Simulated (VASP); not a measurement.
## Si2Mo: structure and properties in VASP

How well does r2SCAN + rVV10 reproduce what experiment finds for Si2Mo? The cell is relaxed first, and properties follow on it. The steps: full relaxation (r2SCAN + rVV10), single point with fields (r2SCAN + rVV10), bands along the symmetry lines (r2SCAN + rVV10), total and projected DOS (r2SCAN + rVV10), bands along the symmetry lines (r2SCAN + rVV10 + SOC), field gradients at the nuclei (r2SCAN + rVV10) and independent-particle dielectric function (r2SCAN + rVV10). The start is a cell from a database of measured crystal structures.

Main program and level: VASP 6.6.1; r2SCAN with rVV10; plane waves and PAW (Si, Mo_sv), in the first sound run; inputs show where later runs differ.

**Measured values to reproduce.**

“Giant magnetoresistance, Fermi surface topology, Shoenberg effect and vanishing quantum oscillations in type-II Dirac semimetal candidates MoSi2 and WSi2” (2022, arxiv:2202.05362) reports for MoSi2, tetragonal MoSi2-type, by powder X-ray diffraction (Czochralski-grown material): lattice constant a 3.20519 Å; lattice constant c 7.84461 Å.

Report form: the programs' logs are mostly left out.

The database entry behind the starting cell is an old determination (1927), so it need not match the best structure at ambient conditions.

### Step 1. The structure

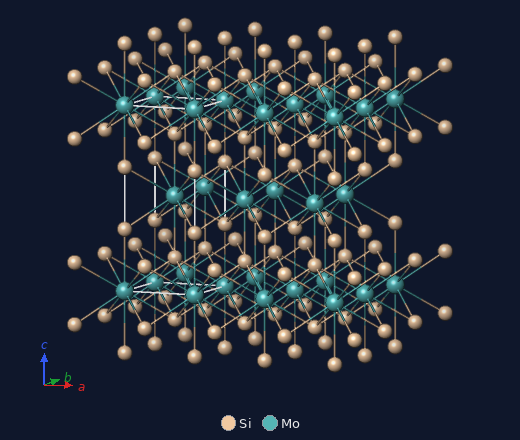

The starting structure, seen slightly off an axis (silicon light orange, molybdenum teal). 3×2×1 cells are drawn. This picture shows the conventional cell, with its axes. Some periodic images of atoms are drawn too.

As a file:

```
Si Mo
1.0
    -3.20000    0.00000    0.00000
     0.00000    3.20000    0.00000
     1.60000   -1.60000   -3.93050
Si Mo
2 1
Direct
  0.66700 0.66700 0.33400
  0.33300 0.33300 0.66600
  0.00000 0.00000 0.00000
```

### Step 2. Full relaxation (r2SCAN + rVV10)

The start need not lie at this functional's minimum. ISIF = 3 frees volume, shape and positions, and EDIFFG sets the threshold on forces and stress at which the search stops. r2SCAN adds the kinetic-energy density, costs more than a GGA and is run with LASPH. LUSE_VDW switches on a nonlocal correlation term for dispersion.

The input, INCAR:

```
SYSTEM = Si2Mo
PREC = Accurate
ENCUT = 400
EDIFF = 1E-06
NELM = 100
ISMEAR = 0
SIGMA = 0.05
LREAL = .FALSE.
ALGO = Normal
METAGGA = R2SCAN
LUSE_VDW = .TRUE.
IVDW_NL = 2
BPARAM = 11.95
CPARAM = 0.0093
LASPH = .TRUE.
NBANDS = 17
LORBIT = 11
LWAVE = .FALSE.
LCHARG = .FALSE.
KPAR = 2
IBRION = 2
NSW = 60
ISIF = 3
EDIFFG = -0.01
```

The input, POSCAR:

```
Si2Mo
1.0
   -3.2000000000      0.0000000000      0.0000000000
    0.0000000000      3.2000000000      0.0000000000
    1.6000000000     -1.6000000000     -3.9305000000
Si Mo
2 1
Direct
    0.6670000000      0.6670000000      0.3340000000
    0.3330000000      0.3330000000      0.6660000000
    0.0000000000      0.0000000000      0.0000000000
```

The input, KPOINTS:

```
Automatic mesh
0
Gamma
8 8 8
0 0 0
```

PAW data sets: Si and Mo_sv (PBE family, release 64).

Run with:

```
$ mpirun -np 2 vasp_std
```

The job ended after 5.5 min (2 MPI ranks of Intel Xeon Platinum 8175M at 2.50GHz (Skylake/Cascade Lake), shared host; peak memory 0.47 GiB).

The PAW data sets were made with PBE, which is usual practice but a small mismatch for other functionals. The run keeps the 16 symmetry operations of its start, so it cannot find a distortion of lower symmetry.

Relaxation path:

```
step  energy less that of the first step (eV)  largest force (eV/Å)  pressure (GPa)  volume (Å³)
   1                                   0.0000                0.3805           -2.18        40.25
   2                                   0.0020                0.0747            4.67        39.19
   3                                  -0.0082                0.1783            0.95        39.74
   4                                  -0.0102                0.0267           -0.27        40.00
   5                                  -0.0103                0.0108           -0.06        39.95
   6                                  -0.0103                0.0033            0.01        39.93
```

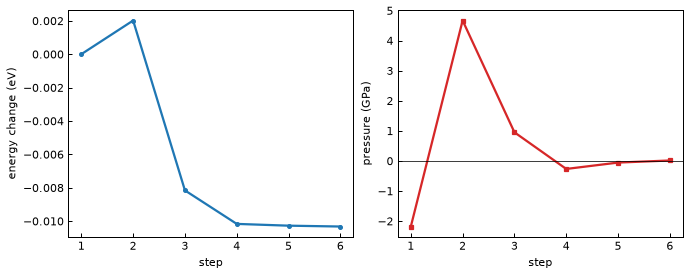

Energy and pressure along the relaxation.

```csv
"conventional cell, symmetrised",before,after,change
a (Å),3.200,3.197,-0.1 %
b (Å),3.200,3.197,-0.1 %
c (Å),7.861,7.814,-0.6 %
volume (Å³/atom),13.42,13.31,-0.8 %
```

The atoms that moved most (Å, as changes of fractional coordinates times the final cell):

```csv
atom,dx,dy,dz,length
Si2,0.000,0.000,-0.018,0.018
Si1,0.000,0.000,0.018,0.018
```

Final coordinates:

```cif
data_structure
_symmetry_space_group_name_H-M 'P 1'
_symmetry_Int_Tables_number 1
_cell_length_a 3.1971
_cell_length_b 3.1971
_cell_length_c 4.5137
_cell_angle_alpha 110.742
_cell_angle_beta 110.742
_cell_angle_gamma 90.000
_cell_volume 39.93
loop_
_atom_site_label
_atom_site_type_symbol
_atom_site_fract_x
_atom_site_fract_y
_atom_site_fract_z
_atom_site_occupancy
Si1 Si 0.66473 0.66473 0.32946 1
Si2 Si 0.33527 0.33527 0.67054 1
Mo3 Mo 0.00000 0.00000 0.00000 1
```

This step gave:

```yaml
electrons: 22
bands: 17
irreducible_k_points: 59
symmetry_operations: 16
free_energy_toten: -44.73 eV
energy_at_zero_smearing: -44.73 eV
fermi_energy: 12.35 eV
pressure: 0.01345 GPa
metallic: yes
scf_cycles_over_all_ionic_steps: 46
```

It ends with a largest force of 0.003 eV/Å and a pressure of 0.01 GPa. The volume lies -0.8 % from that of the database's start, which holds the thermal and zero-point expansion of its experiment.

### Step 3. Single point with fields (r2SCAN + rVV10)

The relaxed cell gets a fresh self-consistent run, on a basis set for its own volume, to fix the density and to check the remaining stress.

Edit INCAR of step 2 so:

```diff
@@ -18,7 +18,5 @@
 LWAVE = .FALSE.
-LCHARG = .FALSE.
-KPAR = 2
-IBRION = 2
-NSW = 60
-ISIF = 3
-EDIFFG = -0.01
+LCHARG = .TRUE.
+ISIF = 2
+LELF = .TRUE.
+LVHAR = .TRUE.
```

The input, POSCAR:

```
Si2Mo
1.0
   -3.1971354836      0.0000000000      0.0000000000
    0.0000000000      3.1971354836      0.0000000000
    1.5985677418     -1.5985677418     -3.9067981380
Si Mo
2 1
Direct
    0.6647297926      0.6647297926      0.3294595852
    0.3352702074      0.3352702074      0.6705404148
    0.0000000000      0.0000000000      0.0000000000
```

KPOINTS is that of step 2.

Run with:

```
$ mpirun -np 2 vasp_std
```

The job ended after 73 s (2 MPI ranks; peak memory 0.37 GiB; 2.3 min of CPU time).

Numbers from this step:

- electronic steps: 14
- bands: 18
- pressure: -0.002271 GPa

Valence electrons inside each PAW sphere by angular momentum. Sphere charges, by row:

| atom | s (e) | p (e) | d (e) | tot (e) |
| --- | --- | --- | --- | --- |
| Si1 | 0.73 | 0.895 | 0 | 1.625 |
| Si2 | 0.73 | 0.895 | 0 | 1.625 |
| Mo3 | 2.284 | 6.219 | 4.169 | 12.67 |

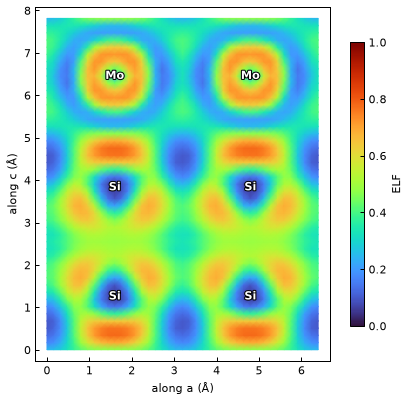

ELF in the ac plane of the conventional cell at fractional y = 0.000, with atoms of Si and Mo within 0.2 Å of it. It is the smooth field of the valence electrons, not physical close to the nuclei. The map starts off the cell's origin, so that atoms lie inside it.

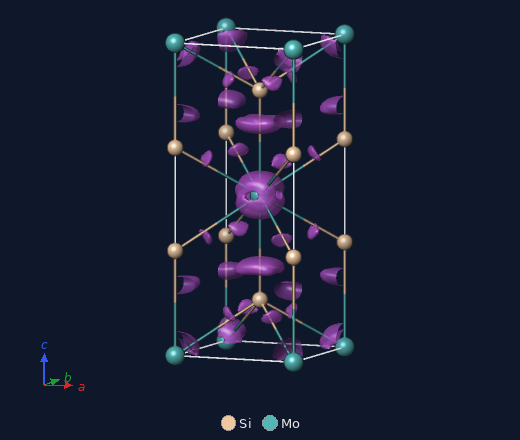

Surface of ELF = 0.7.

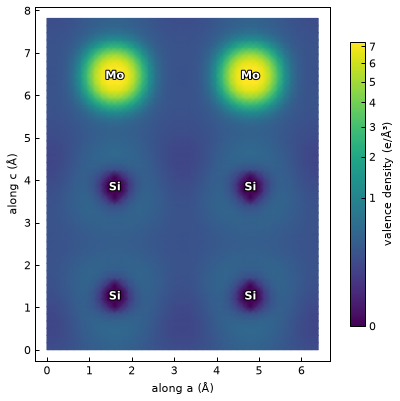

Valence density in the ac plane of the conventional cell at fractional y = 0.000, with atoms of Si and Mo within 0.2 Å of it. It is the smooth field of the valence electrons, not physical close to the nuclei. The map starts off the cell's origin, so that atoms lie inside it. The colour scale is stretched toward low values.

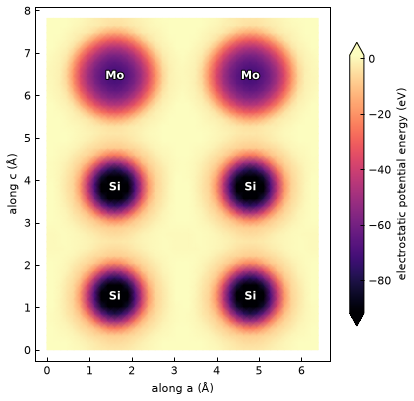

Electrostatic potential energy in the ac plane of the conventional cell at fractional y = 0.000, with atoms of Si and Mo within 0.2 Å of it. With pseudopotentials it is smooth inside the atoms' cores, unlike the true potential. The map starts off the cell's origin, so that atoms lie inside it.

In this run the pressure is 0.00 GPa, small enough to go on.

### Step 4. Bands along the symmetry lines (r2SCAN + rVV10)

The mesh alone shows little of the dispersion and can miss band extrema, so KPOINTS_OPT adds a path through the symmetry points after the self-consistent cycle.

Edit INCAR of step 3 so:

```diff
@@ -15,8 +15,6 @@
 LASPH = .TRUE.
-NBANDS = 17
+NBANDS = 24
 LORBIT = 11
 LWAVE = .FALSE.
-LCHARG = .TRUE.
-ISIF = 2
-LELF = .TRUE.
-LVHAR = .TRUE.
+LCHARG = .FALSE.
+KPAR = 2
```

POSCAR is that of step 3.

KPOINTS is that of step 3.

The input, KPOINTS_OPT:

```
Line mode
16
Line-mode
Reciprocal
  0.00000000   0.00000000   0.00000000 GAMMA
  0.50000000   0.50000000  -0.50000000 X

  0.50000000   0.50000000  -0.50000000 X
  0.58371247   0.41628753  -0.50000000 Y

  0.58371247   0.41628753  -0.50000000 Y
  0.58371247   0.00000000  -0.29185623 S

  0.58371247   0.00000000  -0.29185623 S
  0.00000000   0.00000000   0.00000000 GAMMA

  0.00000000   0.00000000   0.00000000 GAMMA
  0.00000000   0.00000000   0.50000000 Z

  0.00000000   0.00000000   0.50000000 Z
  0.41628753   0.00000000   0.29185623 S1

  0.41628753   0.00000000   0.29185623 S1
  0.50000000   0.00000000   0.00000000 N

  0.50000000   0.00000000   0.00000000 N
  0.50000000   0.50000000  -0.25000000 P

  0.50000000   0.50000000  -0.25000000 P
  0.41628753   0.41628753   0.08371247 Y1

  0.41628753   0.41628753   0.08371247 Y1
  0.00000000   0.00000000   0.50000000 Z

  0.50000000   0.50000000  -0.50000000 X
  0.50000000   0.50000000  -0.25000000 P
```

Run with:

```
$ mpirun -np 2 vasp_std
```

Elapsed: 3 min, on 2 MPI ranks; peak memory 0.47 GiB; 5.5 min of CPU time.

Spin-orbit coupling is off here; it would split degenerate levels. The cell is typed on its shortest vectors, so the axes of tensors and the coordinates of k-points follow the printed cell and not the standard setting.

Numbers from this step:

* bands: 24
* pressure: 0.001291 GPa

The electronic bands at the labelled points (eV, zero at the Fermi level; # counts the bands kept):

```
    point     #3     #4     #5     #6     #7    #8    #9   #10
        Γ  -3.14  -2.82  -2.82   0.36   3.38  3.50  3.68  3.68
        X  -5.36  -4.73  -3.27  -1.40   2.62  3.04  3.44  3.61
        Y  -4.74  -3.97  -3.13  -1.98   2.03  2.26  2.90  5.22
        S  -2.91  -2.69  -2.42  -0.45   1.74  3.19  3.83  4.93
        Γ  -3.14  -2.82  -2.82   0.36   3.38  3.50  3.68  3.68
        Z  -2.28  -0.61  -0.61  -0.56  -0.56  0.51  5.16  5.85
       S1  -2.91  -2.69  -2.42  -0.45   1.74  3.19  3.83  4.93
        N  -4.84  -2.79  -2.68  -0.56   2.54  3.28  4.48  4.50
        P  -6.45  -2.90  -2.27  -2.27   0.51  2.62  4.26  4.26
       Y1  -4.74  -3.97  -3.13  -1.98   2.03  2.26  2.90  5.22
        Z  -2.28  -0.61  -0.61  -0.56  -0.56  0.51  5.16  5.85
jump to X  -5.36  -4.73  -3.27  -1.40   2.62  3.04  3.44  3.61
        P  -6.45  -2.90  -2.27  -2.27   0.51  2.62  4.26  4.26
```

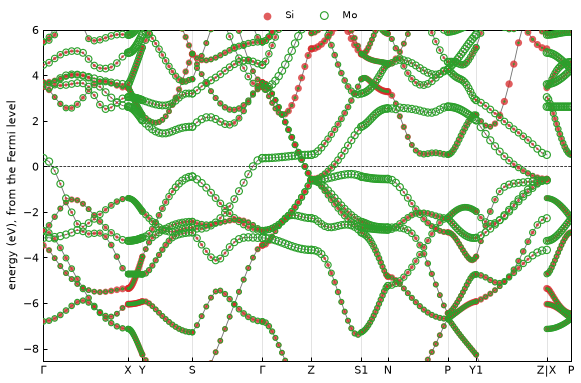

Electronic bands along the path; dots are coloured as in the legend, and their area grows with the weight.

There is no gap at this level.

### Step 5. Total and projected DOS (r2SCAN + rVV10)

A density of states needs more k-points than a total energy; ISMEAR = -5 takes tetrahedra, and LORBIT projects the states on the PAW spheres. The mesh is finer than in the run before.

Edit INCAR of step 4 so:

```diff
@@ -5,3 +5,3 @@
 NELM = 100
-ISMEAR = 0
+ISMEAR = -5
 SIGMA = 0.05
@@ -20 +20,2 @@
 KPAR = 2
+NEDOS = 2001
```

POSCAR is that of step 4.

The input, KPOINTS:

```
Automatic mesh
0
Gamma
11 11 11
0 0 0
```

Run with:

```
$ mpirun -np 2 vasp_std
```

Run time: 3 min. Hardware: 2 MPI ranks; peak memory 0.57 GiB.

With tetrahedra the forces and stress of a metal are not exact derivatives of the energy.

This step gave:

| Quantity | Value |
| --- | --- |
| irreducible k points | 126 |
| pressure | 0.03566 GPa |
| DOS at the Fermi level | 0.1904 states/eV/cell |

The density of states has structure finer than the step of the table below, so its rows give means over 1 eV, whole bins alone (the curve runs from -12.0 to 5.45 eV). Peaks (eV: height): total -2.5: 4.92, 2.5: 2.5, 3.8: 2.35, 4.6: 2.47; Mo d -2.7: 2.03, -2.5: 2.21, 2.4: 1.49, 3.8: 0.858; Si p -6.4: 0.334, -2.5: 0.666, 3.8: 0.268, 4.7: 0.365; Si s -9.6: 0.357, -9.1: 0.328, 2.6: 0.287, 4.7: 0.129; Mo p -9.1: 0.031, -5.5: 0.029, -2.2: 0.175.

States under -12.0 eV and over 5.4 eV are left out. The density of states by energy, zero at the Fermi level; means over each step; values in states/eV/cell:

| energy (eV) | total | Mo d | Si p | Si s | Mo p | Mo s |
| --- | --- | --- | --- | --- | --- | --- |
| -11 | 0.551 | 0.0227 | 0.0289 | 0.182 | 0.0149 | 0.0163 |
| -10 | 0.794 | 0.0746 | 0.0454 | 0.256 | 0.0189 | 0.0185 |
| -9 | 0.826 | 0.0858 | 0.0681 | 0.234 | 0.0209 | 0.0176 |
| -8 | 0.617 | 0.0962 | 0.0703 | 0.141 | 0.00941 | 0.00817 |
| -7 | 0.596 | 0.104 | 0.113 | 0.0580 | 0.00792 | 0.0213 |
| -6 | 1.17 | 0.191 | 0.280 | 0.0245 | 0.0266 | 0.0422 |
| -5 | 0.701 | 0.149 | 0.123 | 0.0619 | 0.0129 | 0.0194 |
| -4 | 1.41 | 0.442 | 0.195 | 0.0851 | 0.0246 | 0.0576 |
| -3 | 2.61 | 1.11 | 0.355 | 0.0733 | 0.0586 | 0.0306 |
| -2 | 2.79 | 1.18 | 0.396 | 0.0408 | 0.0985 | 0.0107 |
| -1 | 0.971 | 0.620 | 0.0744 | 0.0100 | 0.00644 | 4.3e-4 |
| 0 | 0.234 | 0.146 | 0.0245 | 0.00105 | 0.00230 | 1.2e-4 |
| 1 | 0.765 | 0.374 | 0.0903 | 0.0555 | 0.00697 | 0.00207 |
| 2 | 1.95 | 1.08 | 0.180 | 0.128 | 0.0194 | 0.0157 |
| 3 | 1.70 | 0.730 | 0.199 | 0.169 | 0.0225 | 0.0306 |
| 4 | 1.84 | 0.660 | 0.218 | 0.0942 | 0.0255 | 0.0796 |

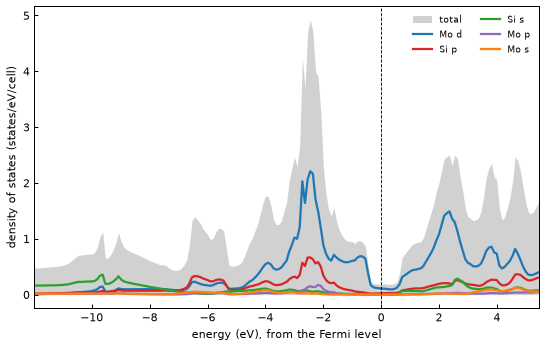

Density of states, plotted against energy.

The finer mesh and the other smearing move the Fermi level by +0.00 eV from the 8×8×8 run, a small shift, which tests the Fermi level alone. Of the states within 0.3 eV of the Fermi level, the largest shares in the PAW spheres are Mo d 59 % and Si p 13 %. The rest lies in smaller channels or between the spheres.

### Step 6. Bands along the symmetry lines (r2SCAN + rVV10 + SOC)

This step: r2SCAN with rVV10, spin-orbit coupling; plane waves and PAW (Si, Mo_sv) (VASP 6.6.1).

The mesh alone shows little of the dispersion and can miss band extrema, so KPOINTS_OPT adds a path through the symmetry points after the self-consistent cycle. Spin-orbit coupling needs spinors and the noncollinear program, where each band holds one electron.

Edit INCAR of step 5 so:

```diff
@@ -5,3 +5,3 @@
 NELM = 100
-ISMEAR = -5
+ISMEAR = 0
 SIGMA = 0.05
@@ -15,3 +15,8 @@
 LASPH = .TRUE.
-NBANDS = 24
+LNONCOLLINEAR = .TRUE.
+MAGMOM = 0 0 0 0 0 0 0 0 0
+NBANDS = 34
+GGA_COMPAT = .FALSE.
+LSORBIT = .TRUE.
+LMAXMIX = 4
 LORBIT = 11
@@ -20,2 +25 @@
 KPAR = 2
-NEDOS = 2001
```

POSCAR is that of step 5.

The input, KPOINTS:

```
Automatic mesh
0
Gamma
6 6 6
0 0 0
```

KPOINTS_OPT is that of step 4.

Run with:

```
$ mpirun -np 2 vasp_ncl
```

The job ended after 10 min (2 MPI ranks; peak memory 0.7 GiB).

The k-mesh is coarse for a metal.

This step gave:

- electronic steps: 15
- bands: 34
- irreducible k points: 30
- free energy (TOTEN): -44.83 eV
- Fermi energy: 12.46 eV
- pressure: -0.06211 GPa

On-site spin-orbit energy by atom:

```
atom  on-site spin-orbit energy (eV)
 Si1                          -0.001
 Si2                          -0.001
 Mo3                          -0.188
```

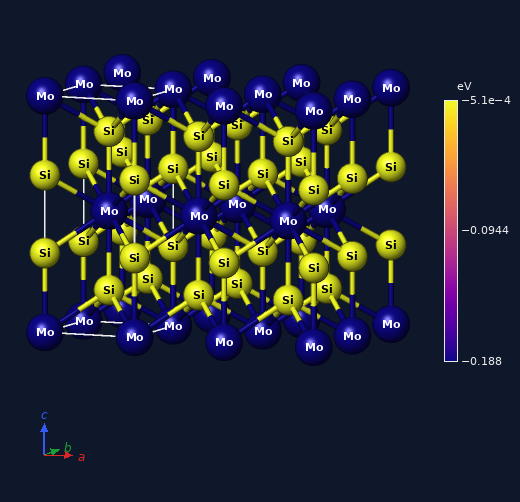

Atoms coloured by on-site spin-orbit energy. 3×2×1 conventional cells are drawn. Some periodic images of atoms are drawn too.

Electronic bands along the path, in eV, zero at the Fermi level; # counts the bands kept:

```csv
point,#9,#10,#11,#12,#13,#14,#15,#16
Γ,-2.90,-2.90,0.25,0.25,3.28,3.28,3.34,3.34
X,-3.38,-3.38,-1.51,-1.51,2.49,2.49,2.92,2.92
Y,-3.25,-3.25,-2.09,-2.09,1.90,1.90,2.16,2.16
S,-2.53,-2.53,-0.56,-0.56,1.63,1.63,3.08,3.08
Γ,-2.90,-2.90,0.25,0.25,3.28,3.28,3.34,3.34
Z,-0.72,-0.72,-0.69,-0.69,-0.61,-0.61,0.40,0.40
S1,-2.53,-2.53,-0.56,-0.56,1.63,1.63,3.08,3.08
N,-2.79,-2.79,-0.67,-0.67,2.42,2.42,3.17,3.17
P,-2.42,-2.42,-2.33,-2.33,0.40,0.40,2.49,2.49
Y1,-3.25,-3.25,-2.09,-2.09,1.90,1.90,2.16,2.16
Z,-0.72,-0.72,-0.69,-0.69,-0.61,-0.61,0.40,0.40
jump to X,-3.38,-3.38,-1.51,-1.51,2.49,2.49,2.92,2.92
P,-2.42,-2.42,-2.33,-2.33,0.40,0.40,2.49,2.49
```

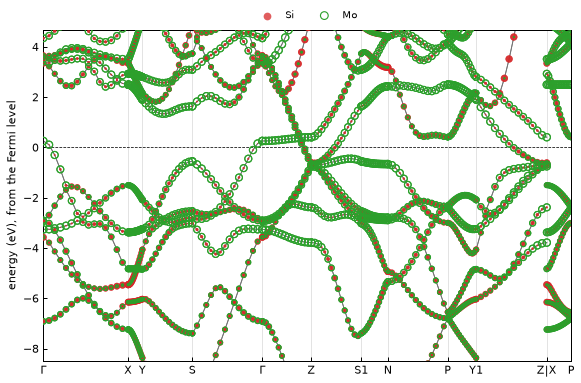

Electronic bands along the path; dots are coloured as in the legend, and their area grows with the weight.

[end of part 1 of 2]

[Lines on the potential files, build, host, timing and source positions are cut from VASP's logs without a mark.]

[Logs are printed without paths, hosts, clocks, repeated set-up lines and the standing remarks that a program may print on its own settings, such as how far it seeks lower states.]

[Hosts, paths, dates, database ids (printed as entryN), source tags and the programs' standing remarks are cut or masked in the printed files.]

[A measured line is paired with the nearest computed mode of its activity, which favours agreement.]

[In band tables of VASP the shares of atoms and orbitals are scaled to a sum of 1 inside the atoms' spheres.]
